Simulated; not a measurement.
## A series of single points on TiAl

System: TiAl (P4/mmm, 2 atoms in the cell).
Method: Kohn-Sham DFT of a periodic cell, PBEsol, all-electron LAPW, scalar-relativistic, no spin polarisation.

The 5 runs differ only in the geometry, by a strain of the cell at fixed fractional positions. Against run 3, the strain is εxx = η and εyy = η. The structure derives from an entry of the Crystallography Open Database.

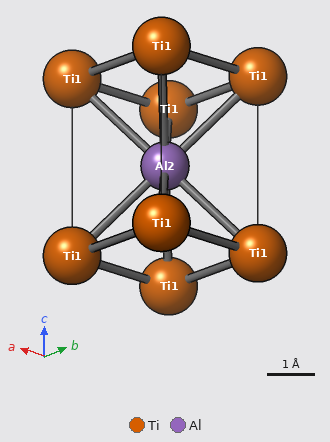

Figure 1. The structure of run 3 (ball-and-stick view of the cell of the calculation, seen at an oblique angle; atoms are numbered from 1 in the order of the input).

### Input of run 3
```yaml
crystal:
  lattice:
    - [2.8373, 0.0, 0.0]
    - [0.0, 2.8373, 0.0]
    - [0.0, 0.0, 4.0591]
  atoms:
    - { symbol: Ti, position: [0.0, 0.0, 0.0] }
    - { symbol: Al, position: [0.5, 0.5, 0.5] }
kpoints:
  mp_grid: { grid: [9, 9, 7] }
scf:
  occupations: { method: fermi_dirac, width: 0.05 }
hamiltonian:
  xc: pbesol
  pseudopotentials: { kind: all_electron, lapw: { basis_error: 0.001 } }
output:
  forces: true
  stress: true
  eigenvalues: true
```

Command:
```bash
dft run input.yaml --threads 1 --pin off --max-ram 3072MiB --backend cpu --events-out ev --progress --plain --runs-dir out
```

Run 4 differs from it as follows:
```diff
-    - [2.8373, 0.0, 0.0]
-    - [0.0, 2.8373, 0.0]
+    - [2.894046, 0.0, 0.0]
+    - [0.0, 2.894046, 0.0]
```

### Results, with one run withheld

```tsv
run	strain parameter η (%)	free energy per atom, from the lowest run given (meV)	pressure (GPa)
1	−4.0000	16.05	6.20
2	−2.0000	0.00	0.72
3	0.0000	6.84	−3.92
4	2.0000	?	?
5	4.0000	77.19	−10.96
```

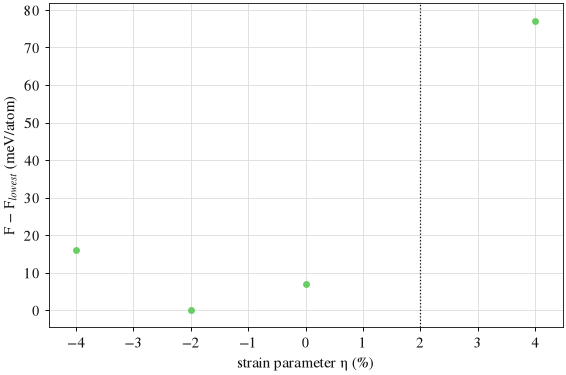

Figure 2. Free energy per atom of the runs given; the dotted line marks run 4.

Fit the runs given and predict run 4.

A quadratic polynomial in the coordinate, fitted to the 4 runs given, misses them by at most 0.87 meV per atom. With x = η + 0.5000, it reads F = 2.967 + 5.1767 x + 2.5203 x² (meV per atom). At run 4 it gives 31.66 meV per atom, and the run itself gives 33.57. The fit has its minimum at η = −1.5270 %. So low a polynomial doesn't follow these energies more closely.

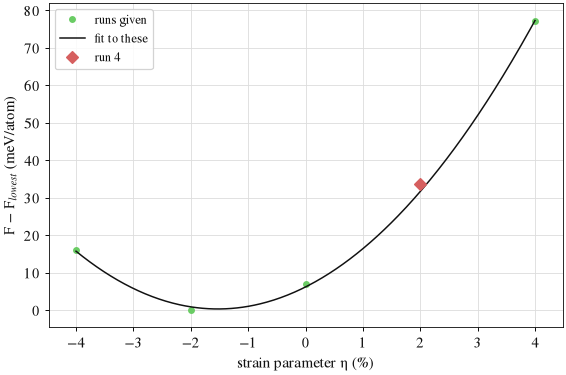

Figure 3. The fit and the withheld run.

### Output, shortened to warnings, some set-up lines, iterations and results (run 4)
```
Basis set: ecut = 220.66445619901143 eV, 253 PW (Γ), exchange–correlation at level 2
Symmetry: 16 space group operations
k-points: 60 of 567
Initial density: superposition of atomic densities (chi_scale 0.1, normalization cell, long waves kept (reshape's long-wave potential 0.00 eV rms))
[...]
SCF iter   1: F=—  HF=-29803.097839 eV  |F-HF|=—  |Δ(HF+E_count)|=         —  Δρ=1.94e-2  dr2=1.60e-1  ethr=6.94e-4  ⟨swp⟩=2.6  Hψ=6805  notcnv=0
SCF iter   2: F=—  HF=-29802.984135 eV  |F-HF|=—  |Δ(HF+E_count)|=   1.14e-1  Δρ=1.45e-2  dr2=2.12e-1  ethr=6.94e-4  ⟨swp⟩=2.5  Hψ=3059  notcnv=0
SCF iter   3: F=—  HF=-29802.954965 eV  |F-HF|=—  |Δ(HF+E_count)|=   2.92e-2  Δρ=1.18e-2  dr2=1.14e-1  ethr=6.94e-4  ⟨swp⟩=3.0  Hψ=3272  notcnv=0  defer=1
SCF iter   4: F=—  HF=-29802.909697 eV  |F-HF|=—  |Δ(HF+E_count)|=   4.53e-2  Δρ=2.69e-3  dr2=2.32e-3  ethr=1.01e-5  ⟨swp⟩=2.0  Hψ=4919  notcnv=0
SCF iter   5: F=—  HF=-29802.909463 eV  |F-HF|=—  |Δ(HF+E_count)|=         —  Δρ=3.05e-4  dr2=9.51e-5  ethr=1.01e-5  ⟨swp⟩=2.0  Hψ=2756  notcnv=0
SCF iter   6: F=—  HF=-29802.909413 eV  |F-HF|=—  |Δ(HF+E_count)|=   5.01e-5  Δρ=5.16e-5  dr2=8.90e-7  ethr=4.13e-7  ⟨swp⟩=2.8  Hψ=2830  notcnv=0
SCF iter   7: F=-29802.909413 eV  HF=-29802.909413 eV  |F-HF|=6.78e-9  |Δ(HF+E_count)|=   2.12e-7  Δρ=7.20e-6  dr2=2.02e-8  ethr=3.87e-9  ⟨swp⟩=2.7  Hψ=2825  notcnv=0
SCF 1 converged in 7 iterations: F = -29802.909413 eV  dr2 = 2.02e-8
SCF converged after 7 iterations
Free energy (F): -29802.909413 eV
Harris-Foulkes:  -29802.909413 eV  (|F-HF|=6.78e-9)
Internal energy: -29802.891422 eV  (E = F + TS)
E sigma→0 (E₀):  -29802.900417 eV
Entropy (-TS):   -0.017991 eV (-8.996 meV/atom)
Fermi energy:    11.419990 eV
--- Per-component energies (eV) ---
  E_band       = -653.609636
  E_kinetic    = 30030.816342
  E_xc         = -1615.367622
  E_electrostatic = -58218.340142  (all electrons and nuclei)
  E_smearing   = -0.017991  (= −TS)
  E_closure    = 0.000000  (closes the sum)
  E_atoms      = -29790.843840  (free atoms, spherical and without spin; not in F)
  Σ components = -29802.909413   (vs F -29802.909413, Δ=0.00e0)
  Basis errors (estimates in eV, not in F): energy 8.4e-5 per atom: plane waves 4.1e-5 (3.1e-5 summed), levels above the bands 9.8e-39, relativity 6.0e-9, radial functions 4.3e-5, core shells 2.4e-8; eigenvalues (radial functions only) 1.6e-6; not estimated: angular momenta, meshes, grids; target …
--- Forces (eV/Å), atoms counted from 1 ---
  atom   1  Ti     0.00000000     0.00000000     0.00000000
  atom   2  Al     0.00000000    -0.00000000     0.00000000
  max |Σ_I F_I| component: 4.56e-31 eV/Å
--- Stress (GPa, compression-positive) ---
       -8.572233       0.000000       0.000000
        0.000000      -8.572233       0.000000
        0.000000       0.000000      -6.179662
  P = ⅓ Tr σ = -7.7747 GPa (-77.747 kbar)
```

Time and hardware: 5 timed runs behind this (PBEsol single point; inputs of 2 atoms) took 7.2 to 7.5 s of wall time each (median 7.5 s), on one thread of Arm Neoverse V1. The hosts were shared with other jobs. The program was a development build.
